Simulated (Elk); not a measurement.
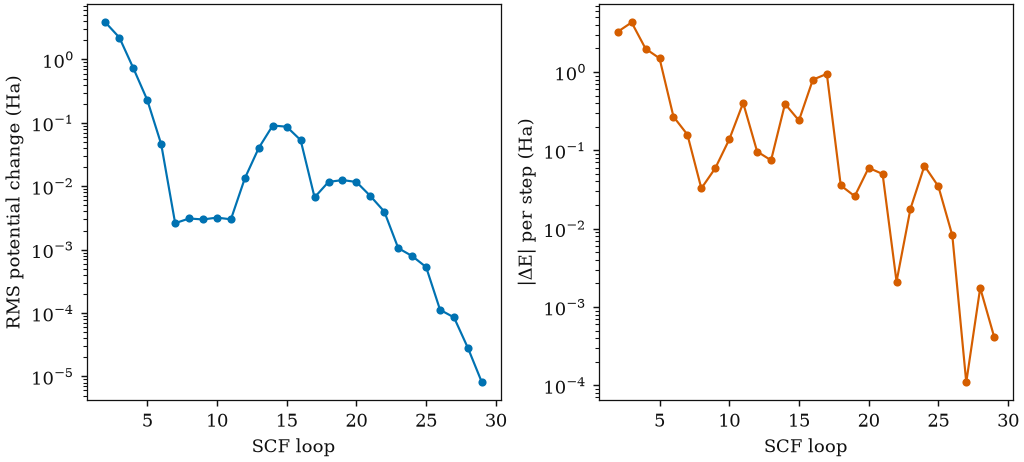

The plot shows the SCF loops of a calculation: RMS potential change, step-to-step change of the total energy. The target for the potential change is 10⁻⁶ Ha, and the program also tests an averaged energy change.

Program: Elk.

```
tasks
  0
  110
  115
  21

xctype
  20

rgkmax
  8.0

gmaxvr
  16.0

lmaxapw
  10

lmaxo
  7

lmaxi
  3

nrmtscf
  2.0

nempty
  8

epspot
  1e-06

epsengy
  1e-05

maxscl
  120

hmaxvr
  6.0

lradstp
  4

swidth
  0.001

reducebf
  0.5

spinpol
  .true.

tforce
  .true.

sppath
  './'

avec
  4.53375994914 0.00000000000 0.00000000000
  2.25480930164 4.42733258710 0.00000000000
  0.01362301492 -0.00030211626 8.02076765237

atoms
  1
  'Fe.in'
  2
  0.863004630000 0.770515340000 0.750000900000   0.000 0.000 -0.500
  0.136995370000 0.229484660000 0.249999100000   0.000 0.000 -0.500

ngridk
  15 14 8

plot1d
  9 40
  0.0000000000 0.0000000000 0.0000000000
  0.0000000000 0.0000000000 0.5000000000
  0.0000000000 0.5000000000 0.0000000000
  0.0000000000 0.0000000000 0.0000000000
  -0.5000000000 -0.0000000000 0.0000000000
  -0.5000000000 -0.5000000000 -0.5000000000
  0.0000000000 0.0000000000 0.0000000000
  -0.5000000000 -0.5000000000 -0.0000000000
  -0.5000000000 -0.0000000000 -0.5000000000
```

Command:
```bash
OMP_NUM_THREADS=1 elk
```

Question: Did the calculation converge?

Answer: It was still iterating, at step 29, when the time limit ended it. The potential change is still falling at the last step (down to 8 × 10⁻⁶).

Question: Read the potential change at the first and at the last step drawn.

Answer: It starts near 4 and ends near 8 × 10⁻⁶ Ha.
